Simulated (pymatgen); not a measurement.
# EuBi₂BrO₄: X-ray and neutron lines compared

EuBi₂BrO₄, tetragonal, space group P4/mmm (No. 123), with a = 3.901 Å and c = 9.179 Å. Both patterns were computed from this one structure by kinematic theory, for Mo Kα radiation (0.7107 Å) and neutrons of 1.594 Å (nuclear scattering alone). The axis Q = 4π sin θ/λ doesn’t depend on the wavelength, so lines of the same planes stand at the same place.

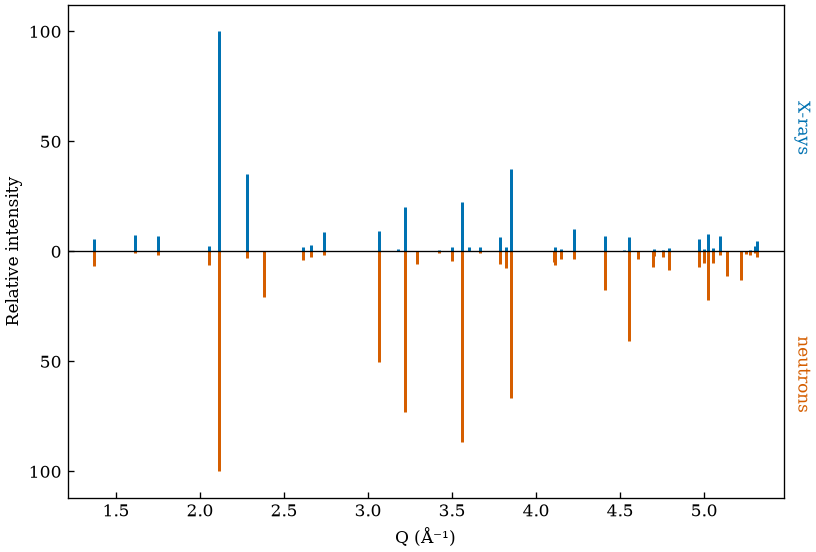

(102), at d = 2.972 Å, is the strongest line with both in the range shown. (114) goes from 23 % with X-rays to 87 % with neutrons. (110) goes from 35 % with X-rays to 3 % with neutrons. X-rays scatter from electrons, so Bi with 83 of them outweighs O with 8, and the atoms' scattering falls off towards high Q. Neutrons scatter from nuclei, without such a fall-off, and with scattering lengths that have nothing to do with the number of electrons: 8.5 fm for Bi, 7.2 fm for Eu, 6.8 fm for Br and 5.8 fm for O. The X-ray pattern was computed with B factors of 0.5 to 1.1 Å², the neutron pattern with the atoms at rest. Both patterns are scaled to their strongest line in the range shown; lines under about 0.5 % are missing.

Run times and hardware (pymatgen, EuBi2BrO4), all on 1 thread of Arm Neoverse V2, shared host:

| run | wall time |
| --- | --- |
| X-ray powder pattern | 1.2 s |
| neutron powder pattern | 1.3 s |
